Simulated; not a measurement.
# Charge state +1 of V_C in SiC (F-43m)

Wanted: the geometry of V_C at charge +1 in SiC (F-43m), and the states that it brings. We take a cell of 54 host atoms with 1 C taken out.

Method: plane-wave PAW DFT, r2SCAN; relaxation and single points of a defect supercell at fixed charge in a uniform background.

## (1) The structure

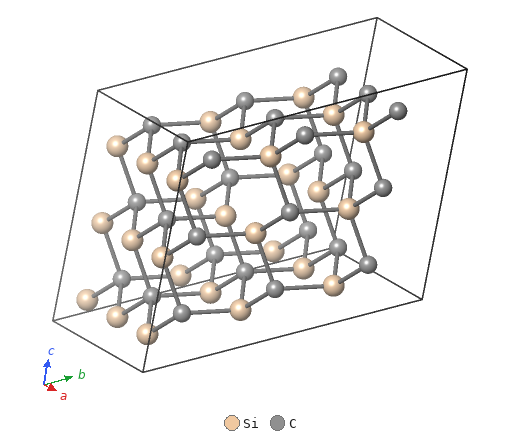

The cell as given, slightly off an axis (silicon light orange, carbon grey).

The cell holds 53 atoms: 27 Si and 26 C. Its edges and angles: a = 9.242 Å, b = 9.242 Å, c = 9.242 Å, α = 60.0°, β = 60.0°, γ = 60.0°. It derives from SiC (space group F-43m). Nearest the centre at fractional (0.417, 0.417, 0.417): Si28 at 1.89 Å, Si32 at 1.89 Å, Si44 at 1.89 Å, Si27 at 1.89 Å, C45 at 3.08 Å, C33 at 3.08 Å, C43 at 3.08 Å, C16 at 3.08 Å. The cell carries charge +1.

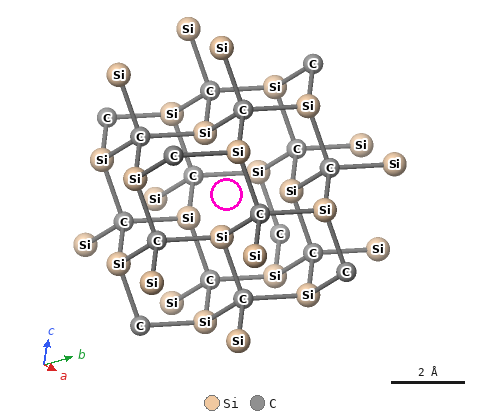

The atoms within 5 Å of the centre. A ring marks the centre wherever it is empty.

The host's dielectric constants go in as inputs: 7.06 for the electrons alone, 10.43 with the ions, computed on the host (DFPT, PBEsol, on the r2SCAN cell), and a cell off the functional's own equilibrium shifts the ionic part.

The cell's shortest repeat is 9.2 Å.

The run is spin-polarised, with the moment locked to 1 μB.

## (2) Geometry, r2SCAN

Each atom starts 0.05 Å or so off its site in a random direction: a symmetric start keeps its symmetry, and would miss off-centre moves and Jahn–Teller distortions. Forces are taken on a 2×2×2 shifted mesh. The cell holds 1 electron fewer than the neutral one, with a uniform background that keeps it neutral on the whole. The electron count is odd, so at least one spin is unpaired; this run locks the moment at 1 μB.

File qp1_M1.relax/input.yaml:

```yaml
crystal:
  lattice:
    - [0.0, 6.53488873, 6.53488873]
    - [6.53488873, 0.0, 6.53488873]
    - [6.53488873, 6.53488873, 0.0]
  atoms:
    - { symbol: Si, position: [0.0, 0.0, 0.0] }
    - { symbol: C, position: [0.08333333, 0.08333333, 0.08333333] }
    - { symbol: Si, position: [0.0, 0.0, 0.33333333] }
    - { symbol: C, position: [0.08333333, 0.08333333, 0.41666667] }
    - { symbol: Si, position: [0.0, 0.0, 0.66666667] }
    - { symbol: C, position: [0.08333333, 0.08333333, 0.75] }
    - { symbol: Si, position: [0.0, 0.33333333, 0.0] }
    - { symbol: C, position: [0.08333333, 0.41666667, 0.08333333] }
    - { symbol: Si, position: [0.0, 0.33333333, 0.33333333] }
    - { symbol: C, position: [0.08333333, 0.41666667, 0.41666667] }
    - { symbol: Si, position: [0.0, 0.33333333, 0.66666667] }
    - { symbol: C, position: [0.08333333, 0.41666667, 0.75] }
    - { symbol: Si, position: [0.0, 0.66666667, 0.0] }
    - { symbol: C, position: [0.08333333, 0.75, 0.08333333] }
    - { symbol: Si, position: [0.0, 0.66666667, 0.33333333] }
    - { symbol: C, position: [0.08333333, 0.75, 0.41666667] }
    - { symbol: Si, position: [0.0, 0.66666667, 0.66666667] }
    - { symbol: C, position: [0.08333333, 0.75, 0.75] }
    - { symbol: Si, position: [0.33333333, 0.0, 0.0] }
    - { symbol: C, position: [0.41666667, 0.08333333, 0.08333333] }
    - { symbol: Si, position: [0.33333333, 0.0, 0.33333333] }
    - { symbol: C, position: [0.41666667, 0.08333333, 0.41666667] }
    - { symbol: Si, position: [0.33333333, 0.0, 0.66666667] }
    - { symbol: C, position: [0.41666667, 0.08333333, 0.75] }
    - { symbol: Si, position: [0.33333333, 0.33333333, 0.0] }
    - { symbol: C, position: [0.41666667, 0.41666667, 0.08333333] }
    - { symbol: Si, position: [0.33333333, 0.33333333, 0.33333333] }
    - { symbol: Si, position: [0.33333333, 0.33333333, 0.66666667] }
    - { symbol: C, position: [0.41666667, 0.41666667, 0.75] }
    - { symbol: Si, position: [0.33333333, 0.66666667, 0.0] }
    - { symbol: C, position: [0.41666667, 0.75, 0.08333333] }
    - { symbol: Si, position: [0.33333333, 0.66666667, 0.33333333] }
    - { symbol: C, position: [0.41666667, 0.75, 0.41666667] }
    - { symbol: Si, position: [0.33333333, 0.66666667, 0.66666667] }
    - { symbol: C, position: [0.41666667, 0.75, 0.75] }
    - { symbol: Si, position: [0.66666667, 0.0, 0.0] }
    - { symbol: C, position: [0.75, 0.08333333, 0.08333333] }
    - { symbol: Si, position: [0.66666667, 0.0, 0.33333333] }
    - { symbol: C, position: [0.75, 0.08333333, 0.41666667] }
    - { symbol: Si, position: [0.66666667, 0.0, 0.66666667] }
    - { symbol: C, position: [0.75, 0.08333333, 0.75] }
    - { symbol: Si, position: [0.66666667, 0.33333333, 0.0] }
    - { symbol: C, position: [0.75, 0.41666667, 0.08333333] }
    - { symbol: Si, position: [0.66666667, 0.33333333, 0.33333333] }
    - { symbol: C, position: [0.75, 0.41666667, 0.41666667] }
    - { symbol: Si, position: [0.66666667, 0.33333333, 0.66666667] }
    - { symbol: C, position: [0.75, 0.41666667, 0.75] }
    - { symbol: Si, position: [0.66666667, 0.66666667, 0.0] }
    - { symbol: C, position: [0.75, 0.75, 0.08333333] }
    - { symbol: Si, position: [0.66666667, 0.66666667, 0.33333333] }
    - { symbol: C, position: [0.75, 0.75, 0.41666667] }
    - { symbol: Si, position: [0.66666667, 0.66666667, 0.66666667] }
    - { symbol: C, position: [0.75, 0.75, 0.75] }
  host:
    repeats: [3, 3, 3]
    atoms:
      - { symbol: Si, position: [0.0, 0.0, 0.0] }
      - { symbol: C, position: [0.25, 0.25, 0.25] }
total_charge: 1
basis:
  ecutwfc: 500
  xc_grid: 2
hamiltonian:
  xc: r2scan
  pseudopotentials: { kind: paw, paw: { folder: soft_1 } }
kpoints:
  mp_grid: { grid: [2, 2, 2], shift: [0.5, 0.5, 0.5] }
magnetization:
  spin_polarized: true
  initial_magnetization: 1
  spin_locking: { lock_magnetization: hard }
scf:
  occupations: { method: fixed }
  max_iter: 100
output:
  forces: true
  charged_corrections:
    epsilon: 7.06
    static_epsilon: 10.43
    defect_position: [0.416667, 0.416667, 0.416667]
relax:
  f_tol: 0.02
  max_steps: 80
  random_displacement: { amplitude: 0.05, seed: 215 }
checkpoint:
  write: "../qp1_M1.relax.run"
  compress: false
  write_wavefunctions: true
  write_every: 100000
```

Launch:

```bash
> dft run input.yaml --threads 4 --pin off --max-ram 7536MiB --backend cpu --events-out ev --progress --plain --runs-dir out
```

Numbers of over 12 decimals in the logs are rounded to 6 here.

The log of the run:

```text
[... repeated set-up lines and file paths are left out, and long positions are rounded to six places ...]
Warning: This run holds its total moment fixed (magnetization.spin_locking.lock_magnetization: hard) and mixes its density by anderson or broyden (scf.mixing.algorithm, typed or taken by auto). [...]
Engine: dft, x86_64-unknown-linux-gnu
Pseudopotentials: kind: paw
Pseudopotential: Si, paw, valence charge 4, recommended cutoff 500 eV (meta_gga), soft_1/Si.paw
Pseudopotential: C, paw, valence charge 4, recommended cutoff 500 eV (meta_gga), soft_1/C.paw
Functional definition: r2SCAN
  parameter k0 = 0.174
  parameter k1 = 0.065
  parameter a1 = 4.9479
  exchange = r2scan_x(k0 = k0, k1 = k1, a1 = a1)
  correlation = r2scan_c
Crystal: 53 atoms, lattice volume = 558.142 Å³
Basis set: ecut = 500 eV, 14163 PW (Γ), exchange–correlation on 144×144×144 points (8 copies of the dense FFT grid, shifted against one another)
Bands: 159, of which v1, the nominal top of the filled ones, is band 106 counted from 1 (105 counted from 0)
Symmetry: 1 space group operations
k-points: 4 of 8 (time reversal used)
Non-local potential: Si, projectors of the file, l = 0: 2, l = 1: 2, l = 2: 1
Non-local potential: C, projectors of the file, l = 0: 2, l = 1: 2, l = 2: 1
PAW form: soft (Blöchl's): semilocal exchange-correlation on the pseudo side does not see the compensation charge
PAW frozen core: Si, regenerated for the run's functional (the file was generated under x = pbe(κ = 0.804, μ = 0.219515), c = pbe(β = 0.066725))
PAW frozen core: C, regenerated for the run's functional (the file was generated under x = pbe(κ = 0.804, μ = 0.219515), c = pbe(β = 0.066725))
PAW one-centre angular grid: Si, 302 points (default); XC on 160 Gauss nodes
PAW one-centre angular grid: C, 302 points (default); XC on 219 of its mesh's 2255 points in the sphere
Initial density: superposition of atomic densities (chi_scale 0.1, normalization cell)
Starting moments: Σ|m| = 1 μB on 53 of 53 sites
Initial wavefunctions: pseudopotential atomic-orbital guess
Functional: x = r2scan, c = r2scan; τ floored in thin density (d = 2e-4 eV/Å³)
SCF iter   1: F=—  HF=-23857.544476 eV  |F-HF|=—  |Δ(HF+E_count)|=         —  Δρ=7.33e-2 (↑7.21e-2 ↓7.33e-2)  dr2=1.54e2  dr2_τ=3.72e0  dr2_m=1.06e-2  M=1.000 μB ∫|m|=1.000 μB  β_m=1.20  ethr=3.10e-3  ⟨swp⟩=5.0  Hψ=4458  notcnv=0  defer=399
preconditioner: auto → Resta (q_TF=auto, 2.320 Å⁻¹)  ε∞=3.9  [insulator: Δε(μ)=0.242 eV  Ē_g=13.513 eV  n_scr=112 (ndim 8)  ℏωp=22.8 eV  f_vac=0.000  ε∞_Penn≈3.9]
spin=Collinear: Resta preconditioning applied to the charge; magnetization (m = ρ↑ − ρ↓) channel mixes plain (no charge-response kernel on spin).
SCF iter   2: F=—  HF=-23827.168205 eV  |F-HF|=—  |Δ(HF+E_count)|=    3.04e1  Δρ=4.18e-2 (↑4.18e-2 ↓4.18e-2)  dr2=4.87e1  dr2_τ=2.03e-1  dr2_m=5.14e-3  M=1.000 μB ∫|m|=1.043 μB  β_m=1.20  ethr=3.10e-3  ⟨swp⟩=3.0  Hψ=2252  notcnv=0  defer=398  κ⁻¹=1.0e0(r=1)
SCF iter   3: F=—  HF=-23817.831864 eV  |F-HF|=—  |Δ(HF+E_count)|=    9.34e0  Δρ=1.58e-2 (↑1.58e-2 ↓1.58e-2)  dr2=3.88e0  dr2_τ=1.75e-2  dr2_m=1.67e-3  M=1.000 μB ∫|m|=1.150 μB  β_m=1.20  ethr=3.10e-3  ⟨swp⟩=3.1  Hψ=2182  notcnv=0  defer=403  κ⁻¹=5.7e-2(r=2)
SCF iter   4: F=—  HF=-23818.211380 eV  |F-HF|=—  |Δ(HF+E_count)|=   3.80e-1  Δρ=1.05e-2 (↑1.05e-2 ↓1.05e-2)  dr2=1.44e0  dr2_τ=7.39e-3  dr2_m=1.10e-4  M=1.000 μB ∫|m|=1.138 μB  β_m=1.20  ethr=1.84e-3  ⟨swp⟩=3.0  Hψ=1794  notcnv=0  defer=410  κ⁻¹=3.4e-3(r=3)
SCF iter   5: F=—  HF=-23818.458067 eV  |F-HF|=—  |Δ(HF+E_count)|=   2.47e-1  Δρ=1.22e-3 (↑1.16e-3 ↓1.22e-3)  dr2=2.87e-2  dr2_τ=2.83e-4  dr2_m=3.33e-4  M=1.000 μB ∫|m|=1.134 μB  β_m=1.20  ethr=6.83e-4  ⟨swp⟩=3.0  Hψ=1752  notcnv=0  defer=411  κ⁻¹=9.5e-5(r=4)
SCF iter   6: F=—  HF=-23818.460369 eV  |F-HF|=—  |Δ(HF+E_count)|=   2.30e-3  Δρ=7.46e-4 (↑7.46e-4 ↓7.45e-4)  dr2=1.06e-2  dr2_τ=5.19e-5  dr2_m=4.11e-5  M=1.000 μB ∫|m|=1.122 μB  β_m=1.20  ethr=1.36e-5  ⟨swp⟩=2.6  Hψ=1552  notcnv=0  defer=412  κ⁻¹=7.4e-5(r=5)
SCF iter   7: F=—  HF=-23818.462112 eV  |F-HF|=—  |Δ(HF+E_count)|=   1.74e-3  Δρ=3.14e-4 (↑3.06e-4 ↓3.14e-4)  dr2=1.39e-3  dr2_τ=7.36e-6  dr2_m=1.59e-5  M=1.000 μB ∫|m|=1.122 μB  β_m=1.20  ethr=5.00e-6  ⟨swp⟩=2.9  Hψ=1555  notcnv=0  defer=412  κ⁻¹=6.0e-6(r=6)
SCF iter   8: F=—  HF=-23818.462280 eV  |F-HF|=—  |Δ(HF+E_count)|=   1.67e-4  Δρ=2.01e-4 (↑1.99e-4 ↓2.01e-4)  dr2=5.61e-4  dr2_τ=3.11e-6  dr2_m=3.08e-6  M=1.000 μB ∫|m|=1.121 μB  β_m=1.20  ethr=6.58e-7  ⟨swp⟩=2.0  Hψ=1891  notcnv=0  defer=412  κ⁻¹=2.9e-6(r=7)
SCF iter   9: F=—  HF=-23818.462516 eV  |F-HF|=—  |Δ(HF+E_count)|=   2.37e-4  Δρ=3.86e-5 (↑3.86e-5 ↓3.75e-5)  dr2=2.70e-5  dr2_τ=1.56e-7  dr2_m=9.61e-7  M=1.000 μB ∫|m|=1.122 μB  β_m=1.20  ethr=2.66e-7  ⟨swp⟩=2.1  Hψ=1709  notcnv=0  defer=412  κ⁻¹=2.0e-7(r=8)
SCF iter  10: F=—  HF=-23818.462527 eV  |F-HF|=—  |Δ(HF+E_count)|=   1.10e-5  Δρ=2.00e-5 (↑1.91e-5 ↓2.00e-5)  dr2=7.64e-6  dr2_τ=3.00e-8  dr2_m=6.77e-8  M=1.000 μB ∫|m|=1.121 μB  β_m=1.20  ethr=4.74e-9  ⟨swp⟩=4.5  Hψ=3632  notcnv=0  κ⁻¹=1.2e-7(r=8)
SCF iter  11: F=—  HF=-23818.462527 eV  |F-HF|=—  |Δ(HF+E_count)|=   3.29e-7  Δρ=9.47e-6 (↑9.47e-6 ↓8.78e-6)  dr2=1.48e-6  dr2_τ=8.23e-9  dr2_m=4.41e-8  M=1.000 μB ∫|m|=1.121 μB  β_m=1.20  ethr=3.62e-9  ⟨swp⟩=4.0  Hψ=3593  notcnv=0  κ⁻¹=3.6e-7(r=8)
SCF iter  12: F=-23818.462527 eV  HF=-23818.462527 eV  |F-HF|=7.96e-8  |Δ(HF+E_count)|=   4.61e-7  Δρ=4.72e-6 (↑4.51e-6 ↓4.72e-6)  dr2=4.22e-7  dr2_τ=1.96e-9  dr2_m=6.21e-9  M=1.000 μB ∫|m|=1.121 μB  ethr=6.99e-10  ⟨swp⟩=3.5  Hψ=2863  notcnv=0
SCF 1 converged in 12 iterations: F = -23818.462527 eV  dr2 = 4.22e-7
  greatest PAW one-centre occupation: 0.669 electrons in one spin orbital (limit 2), on the C atom at site 25 (counted from 0), in its partial waves of l = 0
relax step   1: F+E_penalty+E_count = -23818.46252723 eV  Δ(F+E_penalty+E_count) = +0.000e0 eV  max|allowed force component| = 2.229e0 eV/Å  Δτ_max = 0.0000 Å  (12 SCF iters, dr2 threshold 1.00e-5 eV, accepted)
[... the SCF cycles and remarks between the steps are left out from here to the last step ...]
relax step   2: F+E_penalty+E_count = -23819.88203826 eV  Δ(F+E_penalty+E_count) = -1.420e0 eV  max|allowed force component| = 1.007e0 eV/Å  Δτ_max = 0.1191 Å  (8 SCF iters, dr2 threshold 1.00e-4 eV, accepted)
relax step   3: F+E_penalty+E_count = -23820.32221052 eV  Δ(F+E_penalty+E_count) = -4.402e-1 eV  max|allowed force component| = 6.201e-2 eV/Å  Δτ_max = 0.0416 Å  (6 SCF iters, dr2 threshold 6.33e-5 eV, accepted)
relax step   4: F+E_penalty+E_count = -23820.32440429 eV  Δ(F+E_penalty+E_count) = -2.194e-3 eV  max|allowed force component| = 4.698e-2 eV/Å  Δτ_max = 0.0227 Å  (10 SCF iters, accepted)
relax step   5: F+E_penalty+E_count = -23820.32460651 eV  Δ(F+E_penalty+E_count) = -2.022e-4 eV  max|allowed force component| = 3.153e-2 eV/Å  Δτ_max = 0.0117 Å  (9 SCF iters, accepted)
relax step   6: F+E_penalty+E_count = -23820.32482259 eV  Δ(F+E_penalty+E_count) = -2.161e-4 eV  max|allowed force component| = 1.895e-2 eV/Å  Δτ_max = 0.0065 Å  (7 SCF iters, dr2 threshold 4.48e-7 eV, accepted)
iter 1 solved again at ethr=7.87e-12 eV; its pass at ethr=3.10e-3 eV (dr2=1.66e-8 eV) is discarded
SCF iter   1: F=—  HF=-23820.324823 eV  |F-HF|=—  |Δ(HF+E_count)|=         —  Δρ=1.04e-6 (↑8.44e-7 ↓1.04e-6)  dr2=1.66e-8  dr2_τ=5.60e-11  dr2_m=8.06e-10  M=1.000 μB ∫|m|=1.114 μB  β_m=1.20  ethr=7.87e-12  ⟨swp⟩=1.0  Hψ=3008  notcnv=0  defer=391
SCF iter   2: F=-23820.324823 eV  HF=-23820.324823 eV  |F-HF|=3.56e-9  |Δ(HF+E_count)|=   9.47e-9  Δρ=6.98e-7 (↑5.95e-7 ↓6.98e-7)  dr2=8.31e-9  dr2_τ=2.34e-11  dr2_m=1.35e-10  M=1.000 μB ∫|m|=1.114 μB  ethr=7.85e-12  ⟨swp⟩=1.9  Hψ=2915  notcnv=0
SCF 7 converged in 2 iterations: F = -23820.324823 eV  dr2 = 8.31e-9
relax step   7: F+E_penalty+E_count = -23820.32482260 eV  Δ(F+E_penalty+E_count) = -5.537e-9 eV  max|allowed force component| = 1.898e-2 eV/Å  Δτ_max = 0.0000 Å  (2 SCF iters, accepted)
NSCF: frozen V_eff on 4 k-points
the band table was solved once a step of the walk had ended and its energy, with any forces and stress, was formed, with the checks that follow a solve (7607 applications of the Hamiltonian). They found nothing against the state; [...]
iter 1 solved again at ethr=3.93e-12 eV; its pass at ethr=3.10e-3 eV (dr2=8.30e-9 eV) is discarded
SCF iter   1: F=—  HF=-23820.324823 eV  |F-HF|=—  |Δ(HF+E_count)|=         —  Δρ=6.99e-7 (↑5.95e-7 ↓6.99e-7)  dr2=8.30e-9  dr2_τ=2.34e-11  dr2_m=1.37e-10  M=1.000 μB ∫|m|=1.114 μB  β_m=1.20  ethr=3.93e-12  ⟨swp⟩=1.0  Hψ=3536  notcnv=0
SCF iter   2: F=-23820.324823 eV  HF=-23820.324823 eV  |F-HF|=2.28e-9  |Δ(HF+E_count)|=   3.04e-9  Δρ=5.01e-7 (↑4.53e-7 ↓5.01e-7)  dr2=4.47e-9  dr2_τ=1.28e-11  dr2_m=3.93e-11  M=1.000 μB ∫|m|=1.114 μB  ethr=3.93e-12  ⟨swp⟩=3.0  Hψ=2337  notcnv=0
SCF 8 converged in 2 iterations: F = -23820.324823 eV  dr2 = 4.47e-9
NSCF: frozen V_eff on 4 k-points
the band table was solved once a step of the walk had ended and its energy, with any forces and stress, was formed, with the checks that follow a solve (4786 applications of the Hamiltonian). They found nothing against the state; [...]
SCF converged after 2 iterations
Stability not checked: this state was not tested for a lower state beside it, because the mixer in use, unlike msr1, does not test its closes by its own steps (another_mixer; see scf.mixing.algorithm and scf.lower_state_search)
Magnetization: 1.0000 μB (106.0000 up, 105.0000 down)
Absolute magnetization: 1.1173 μB (∫|ρ↑−ρ↓|, with the PAW one-centre terms)
Spin contamination: 0.0094 ħ² per cell (⟨S²⟩ above its minimum at these occupations)
Per-site moments (μB) at R_I (Å): [(0.000489673, 0.777593), (0.000823807, 0.775545), (0.00676141, 0.775545), [... 50 left out ...]
Free energy (F): -23820.324823 eV
Harris-Foulkes:  -23820.324823 eV  (|F-HF|=2.28e-9)
Internal energy: -23820.324823 eV  (E = F + TS)
E sigma→0 (E₀):  -23820.324823 eV
Fermi energy:    11.237046 (↑ 11.237046, ↓ 8.988741) eV
--- Per-component energies (eV) ---
  E_band       = 643.589477
  E_kinetic    = 3496.126771
  E_local      = -2648.610317  (includes V_loc(G=0)·N_el)
  E_nonlocal   = 1162.393828
  E_hartree    = 914.557851
  E_xc         = -2676.669035
  E_vxc        = -3095.331887  (∫ρ·V_xc dr)
  E_paw        = -16634.780139  (= ΣΔE_a)
  E_vpaw       = -243.868629  (= ΣTr[D̂ρ^β])
  E_aug_tail   = 0.000392  (compensation charges beyond the density's cutoff)
  E_vtau       = 143.763609  (kinetic-family band-sum trace: ∫τ·v_τ [+ j·A + Jᵃ·Aᵃ] dr)
  E_ewald      = -7430.636359
  E_core_change = -2.707815  (= ΣΔE_core)
  E_smearing   = -0.000000  (= −TS)
  E_closure    = -0.000000  (closes the sum)
  E_deformation_potential = 17.859056  (in the stress; not in F)
  Σ components = -23820.324823   (vs F -23820.324823, Δ=0.00e0)
--- Forces (eV/Å), atoms counted from 1 ---
  atom   1  Si     0.00155225     0.00140927     0.00085988
  atom   2  C     -0.00038237    -0.00059734    -0.00060591
  [... 9 atoms left out ...]
  atom  12  C     -0.00162237    -0.00050603     0.00022407
  [... 3 atoms left out ...]
  atom  16  C      0.00059835    -0.00237719     0.00169702
  [... 10 atoms left out ...]
  atom  27  Si     0.01113317     0.01309461    -0.00683184
  atom  28  Si    -0.00615505     0.00841575     0.01041798
  atom  29  C     -0.00046944    -0.00193440    -0.00178833
  [... 2 atoms left out ...]
  atom  32  Si     0.00124303     0.00456178    -0.00954905
  atom  33  C      0.00088234    -0.00317138     0.00379989
  [... 5 atoms left out ...]
  atom  39  C     -0.00108150     0.00191399    -0.00031339
  [... 4 atoms left out ...]
  atom  44  Si     0.00512685    -0.01907618     0.00076286
  atom  45  C     -0.00303767     0.00400992     0.00065599
  [... 8 atoms left out ...]
  max |Σ_I F_I| component: 4.54e-3 eV/Å
--- Charged-cell corrections in eV (Makov–Payne, q = +1.000 e, ε = 10.430) ---
  F (periodic)     = -23820.324823  (uncorrected; the corrections below are reported, never added to it)
  E_corr1          = +0.242156  (monopole, q²α_M/2εL)
  F Makov-Payne    = -23820.082666  (F + E_corr1; no measured alignment; for a localised charge, not one spread in a band: unchecked)
  no potential alignment in this run, which stands beside a crystal: run the host's input off dft write-host-input, and read the two finished runs by dft place-levels (neither reads a slab, a wire or a sheet, whose cell leaves a vacuum)
--- Band table (eV; the first three rows and the last of 8) ---
  k-point 0 ↑: bands = ["-6.7803", "-5.7030", "-5.0582", "-5.0571", [... 151 left out ...] "17.7098", "17.7168", "17.8141", "17.8146"]
  k-point 1 ↑: bands = ["-6.4178", "-6.0537", "-5.6820", "-5.3885", [... 151 left out ...] "17.7100", "17.7846", "17.8203", "17.9180"]
  [... further k-points left out ...]
--- Relaxed structure (7 steps of the walk, 7 accepted, 0 SCFs on fresh bases) ---
  F+E_penalty+E_count = -23820.32482260 eV   max|allowed force component| = 1.898e-2 eV/Å
  atoms:
    - { symbol: Si, position: [0.000112, 7.546009132126943e-5, 0.000208] }
    - { symbol: C, position: [0.083553, 0.083481, 0.083651] }
    [... 9 atoms left out ...]
    - { symbol: C, position: [0.083330, 0.417650, 0.749263] }
    [... 3 atoms left out ...]
    - { symbol: C, position: [0.083358, 0.749041, 0.417813] }
    [... 10 atoms left out ...]
    - { symbol: Si, position: [0.330081, 0.330248, 0.329942] }
    - { symbol: Si, position: [0.331260, 0.331260, 0.674725] }
    - { symbol: C, position: [0.417853, 0.417791, 0.749421] }
    [... 2 atoms left out ...]
    - { symbol: Si, position: [0.331285, 0.674485, 0.331292] }
    - { symbol: C, position: [0.417837, 0.749163, 0.417922] }
    [... 5 atoms left out ...]
    - { symbol: C, position: [0.749172, 0.083223, 0.417833] }
    [... 4 atoms left out ...]
    - { symbol: Si, position: [0.674717, 0.331076, 0.331516] }
    - { symbol: C, position: [0.749315, 0.417793, 0.417956] }
    [... 8 atoms left out ...]
```

Elapsed: 8 min, on 4 threads of Intel Xeon Platinum 8175M at 2.50GHz (Skylake/Cascade Lake), shared host; peak memory 3.2 GiB.

(Part 1 of 2 ends here.)

[Logs are printed without paths, hosts, clocks, repeated set-up lines and the standing remarks that a program may print on its own settings, such as how far it seeks lower states.]

[Hosts, paths, dates, database ids (printed as entryN), source tags and the programs' standing remarks are cut or masked in the printed files.]

[A defect's name tells the site on which it was built; relaxed atoms can leave that site.]

[For some hosts the program warned that the k-mesh of the response run may be too coarse for force constants and the static dielectric constant; such warnings are not shown here.]
